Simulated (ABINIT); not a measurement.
# A GW chain in ABINIT: GaP (F-43m), part 3 of 3

Aim: the G0W0 gap of GaP (F-43m) on PBE, step by step.

ABINIT 10.8.3; PBE and many-body steps on it, plane waves. Known limits of the many-body steps: not at the basis limit; no spin-orbit coupling; coarse k mesh.

So far. Step 4 (Empty states on the mesh, 4×4×4 mesh, 84 bands): On this mesh the gap is 1.653 eV. Step 5 (Screening, 4×4×4 mesh, 78 bands, screening to 136.1 eV): Local fields lower ε∞ by 8 %. On a Γ-centred mesh this coarse the value itself is usually too large, while a short band sum pulls it down.

## Step 6: Self-energy, 4×4×4 mesh, 78 bands, screening to 136.1 eV

The self-energy is evaluated for the states that the input lists, and the levels follow from it, in one-shot runs by the linearised quasiparticle equation.

This step: G0W0 on PBE, plane waves, norm-conserving pseudopotentials.

Input file run.abi:

```
acell 3*1.0 Angstrom
rprim 
  0.000000000000 2.725250000000 2.725250000000
  2.725250000000 0.000000000000 2.725250000000
  2.725250000000 2.725250000000 0.000000000000
ntypat 2
znucl 31 15
natom 2
typat 1 2
xred 
  0.000000000000 0.000000000000 0.000000000000
  0.250000000000 0.250000000000 0.250000000000
pp_dirpath "pseudos"
pseudos "Ga.upf, P.upf"
ecut 45
ngkpt 4 4 4
nshiftk 1
shiftk 0 0 0
kptopt 1
chksymbreak 0
istwfk *1
occopt 1
irdwfk 1
optdriver 4
nband 78
gwcalctyp 0
ecutsigx 45
symsigma 1
nkptgw 2
kptgw 
  0.0000000000 0.0000000000 0.0000000000
  0.5000000000 0.5000000000 0.0000000000
bdgw 
  11 17
  12 15
ecuteps 5
irdscr 1
ppmodel 1
indata_prefix "in"
outdata_prefix "out"
tmpdata_prefix "tmp"
```

Launch:

```
OMP_NUM_THREADS=1 mpirun -n 4 abinit run.abi > log
```

Numbers of over 12 decimals in the logs are rounded to 6 here.

Log:

```text
.Version 10.8.3 of ABINIT. v10.8.2 released Aug 2026.

 Symmetries : space group F-4 3 m (#216); Bravais cF (face-center cubic)
[... echo of the input left out ...]
== DATASET  1 ==================================================================
-   mpi_nproc: 4, omp_nthreads: 1 (-1 if OMP is not activated)

--- !DatasetInfo
iteration_state: {dtset: 1, }
dimensions: {natom: 2, nkpt: 8, mband: 78, nsppol: 1, nspinor: 1, nspden: 1, mpw: 3972, }
cutoff_energies: {ecut:  45.0, pawecutdg:  -1.0, }
electrons: {nelect:   2.60000000E+01, charge:   0.00000000E+00, occopt:   1.00000000E+00, tsmear:   1.00000000E-02, }

 SIGMA: Calculation of the GW corrections

 Based on a program developped by R.W. Godby, V. Olevano, G. Onida, and L. Reining.
 Incorporated in ABINIT by V. Olevano, G.-M. Rignanese, and M. Torrent.
.Using double precision arithmetic ; gwpc =  8

[... cell and pseudopotentials left out ...]
--------------------------------------------------------------------------------

 ==== K-mesh for the wavefunctions ====
 Number of points in the irreducible wedge :     8
[... list of points left out ...]
 Together with 24 symmetry operations and time-reversal symmetry
 yields    64 points in the full Brillouin Zone.

 ==== Q-mesh for screening function ====
 Number of points in the irreducible wedge :     8
[... list of points left out ...]
 Together with 24 symmetry operations and time-reversal symmetry
 yields    64 points in the full Brillouin Zone.

 vcoul_init : cutoff-mode = AUXILIARY_FUNCTION
 q-points for optical limit:   1
     1)      0.000010    0.000020    0.000030
 setmesh: FFT mesh size selected  =    45x   45x   45
          total number of points  =        91125

 Number of electrons calculated from density =   26.0000; Expected =   26.0000
 average of density, n =  0.095176
 r_s =    1.3587
 omega_plasma =   29.7591 [eV]

 === KS Band Gaps ===
  >>>> For spin  1
   Minimum direct gap =   1.8094 [eV], located at k-point      :   0.0000  0.0000  0.0000
   Fundamental gap    =   1.6525 [eV], Top of valence bands at :   0.0000  0.0000  0.0000
                                       Bottom of conduction at :   0.5000  0.5000  0.0000
 SIGMA fundamental parameters:
 PLASMON POLE MODEL  1
 number of plane-waves for SigmaX                 3839
 number of plane-waves for SigmaC and W            137
 number of plane-waves for wavefunctions          3839
 number of bands                                    78
 number of independent spin polarizations            1
 number of spinorial components                      1
 number of k-points in IBZ                           8
 number of q-points in IBZ                           8
 number of symmetry operations                      24
 number of k-points in BZ                           64
 number of q-points in BZ                           64
 number of frequencies for dSigma/dE                 9
 frequency step for dSigma/dE [eV]                0.25
 number of omega for Sigma on real axis              0
 max omega for Sigma on real axis  [eV]           0.00
 zcut for avoiding poles [eV]                     0.10

 EPSILON^-1 parameters (SCR file):
 dimension of the eps^-1 matrix on file            137
 dimension of the eps^-1 matrix used               137
 number of plane-waves for wavefunctions          3839
 number of bands                                    78
 number of q-points in IBZ                           8
 number of frequencies                               2
 number of real frequencies                          1
 number of imag frequencies                          1

 matrix elements of self-energy operator (all in [eV])

 Perturbative Calculation

--- !SelfEnergy_ee
iteration_state: {dtset: 1, }
kpoint     : [   0.000,    0.000,    0.000, ]
spin       : 1
KS_gap     :    1.809
QP_gap     :    2.680
Delta_QP_KS:    0.871
data: !SigmaeeData |
     Band     E0 <VxcDFT>   SigX SigC(E0)      Z dSigC/dE  Sig(E)    E-E0       E
       11   5.227 -13.290 -15.271   1.339   0.784  -0.276 -13.793  -0.503   4.724
       12   5.227 -13.290 -15.271   1.339   0.784  -0.276 -13.793  -0.503   4.724
       13   5.227 -13.290 -15.271   1.339   0.784  -0.276 -13.793  -0.503   4.724
       14   7.037 -12.704  -8.093  -4.146   0.791  -0.264 -12.337   0.368   7.404
       15   9.112 -11.361  -6.717  -4.187   0.794  -0.259 -10.998   0.363   9.475
       16   9.112 -11.361  -6.717  -4.187   0.794  -0.259 -10.998   0.363   9.475
       17   9.112 -11.361  -6.717  -4.187   0.794  -0.259 -10.998   0.363   9.475

--- !SelfEnergy_ee
iteration_state: {dtset: 1, }
kpoint     : [   0.500,    0.500,    0.000, ]
spin       : 1
KS_gap     :    4.338
QP_gap     :    4.991
Delta_QP_KS:    0.654
data: !SigmaeeData |
     Band     E0 <VxcDFT>   SigX SigC(E0)      Z dSigC/dE  Sig(E)    E-E0       E
       12   2.542 -11.795 -14.741   2.127   0.775  -0.290 -12.430  -0.635   1.907
       13   2.542 -11.795 -14.741   2.127   0.775  -0.290 -12.430  -0.635   1.907
       14   6.880  -9.776  -5.923  -3.830   0.808  -0.237  -9.758   0.018   6.898
       15   7.048 -10.956  -6.909  -3.838   0.802  -0.247 -10.788   0.167   7.215

== END DATASET(S) ==============================================================
================================================================================

 -outvars: echo values of variables after computation  --------
           etotal      0.0000000000E+00
            nband          78
             nkpt           8
          spgroup         216
 [... the other variables as echoed above ...]

 Calculation completed.
```

It took 5.2 s on 4 MPI ranks of Intel Xeon Platinum 8559C (Emerald Rapids), shared host; peak memory 0.71 GiB.

Numbers from this step:

| Quantity | Value |
| --- | --- |
| G0W0 gap on the points computed | 2.174 eV |
| starting gap on the mesh | 1.653 eV |
| k of the valence top | 0, 0, 0 |
| k of the conduction bottom | 0.5, 0.5, 0 |
| Z at the valence top | 0.784 |
| Z at the conduction bottom | 0.808 |
| least direct G0W0 gap on the computed points | 2.680 eV |

The gap on the mesh goes from 1.65 eV to 2.17 eV, a correction of +0.52 eV.

Limits: finite bands, cutoff and mesh; no spin-orbit coupling; coarse k mesh. v1 is the top filled band, c1 the lowest empty one. Levels before and after the correction, in eV, zero at the valence-band top of each column:

```csv
,conduction bottom,valence top
Kohn-Sham,1.65,0.00
G0W0,2.17,0.00
```

```csv
,level,energy (eV)
Kohn-Sham,Γ v3-v1,0.000
Kohn-Sham,Γ c1,1.809
Kohn-Sham,Γ c2-c4,3.885
Kohn-Sham,(0.5 0.5 0) v2-v1,-2.685
Kohn-Sham,(0.5 0.5 0) c1,1.653
Kohn-Sham,(0.5 0.5 0) c2,1.820
G0W0,Γ v3-v1,0.000
G0W0,Γ c1,2.680
G0W0,Γ c2-c4,4.751
G0W0,(0.5 0.5 0) v2-v1,-2.817
G0W0,(0.5 0.5 0) c1,2.174
G0W0,(0.5 0.5 0) c2,2.491
```

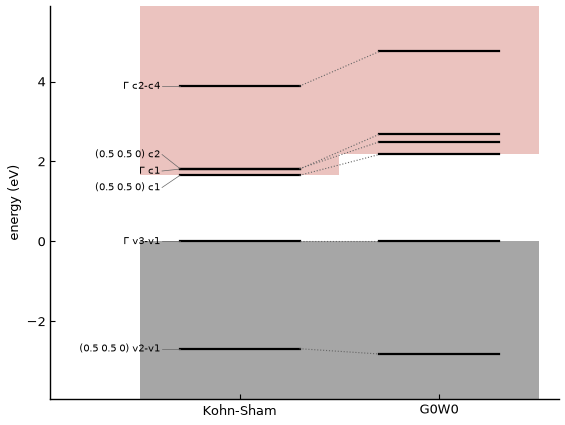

Levels before and after the correction. Shaded: valence and conduction bands.

## Step 7: Where the time went

Times are wall times on 4 MPI ranks of Intel Xeon Platinum 8559C (Emerald Rapids), shared host, good to a factor of about two.

```csv
step,time,share,memory (GiB)
ground state,13 s,18 %,0.36
bands along the symmetry lines,17 s,24 %,0.35
empty states on the mesh,18 s,26 %,0.34
screening,17 s,24 %,0.81
self-energy,5.2 s,7 %,0.71
```

## Step 8: Outcome

```yaml
pbe_gap: 1.59 eV, indirect
g0w0_gap_on_the_mesh: 2.17 eV
g0w0_gap_over_the_zone_rigid_shift: 2.11 eV
gw_settings: 4×4×4 mesh, 78 bands, screening to 136.1 eV, Godby-Needs plasmon pole
known_limits: not at the basis limit; no spin-orbit coupling; coarse k mesh
```

**Reading.** G0W0 moves the gap on the mesh from 1.65 eV to 2.17 eV (+0.52 eV), with Z of 0.78 and 0.81 at the edges. The mesh misses the band edges by 0.06 eV in all; a rigid shift gives 2.11 eV for the zone. Local fields lower the RPA ε∞ on this mesh from 19.71 to 18.11; a Γ-centred mesh this coarse tends to raise both, most where the direct gap is narrow, while a short band sum lowers them. Only 2 of the mesh's irreducible points were corrected, so a valley elsewhere could overtake. Against experiment, by G0W0@PBE: the gap of 2.11 eV lies −0.14 eV from the measured 2.25 ± 0.04 eV (indirect, 300 K, on Si, 2020). The calculation has static nuclei and no excitons; a measured gap holds zero-point and thermal motion, which mostly lowers it. Bands and cutoff are finite, so the gap is not at the basis limit. The miss can reach some tenths of an eV and take either sign; the mesh is an error of its own. In the G0W0 run levels were corrected at 2 k points alone, so a gap called «on the mesh» is the least over those, and an edge elsewhere would be missed. A denser mesh or path gives a starting gap of 1.59 eV: the GW mesh misses a band edge, so its gaps are not the fundamental one. The 4×4×4 mesh is coarse for this cell, which bears on the long-range parts of exchange and screening. The many-body steps are scalar-relativistic: spin-orbit coupling is not in them.

[Paths, hosts, dates, memory and timing lines, banners, echoed tables and standing remarks are left out of the program output.]

[Logs are printed without paths, hosts, clocks, repeated set-up lines and the standing remarks that a program may print on its own settings, such as how far it seeks lower states.]

[Runs of the session that timed out or met a known fault of the program may be left out.]

[Hosts, paths, dates, database ids (printed as entryN), source tags and the programs' standing remarks are cut or masked in the printed files.]

[G0W0 gaps are taken among the corrected bands and points alone; a level outside them can change the order at an edge.]

[Where the unnamed code stands beside ABINIT at settings called matched, ABINIT's density can come from a denser mesh and the files from another edition; pairs whose starting gaps differed by over 0.03 eV were left out, so agreement reads better than it is.]
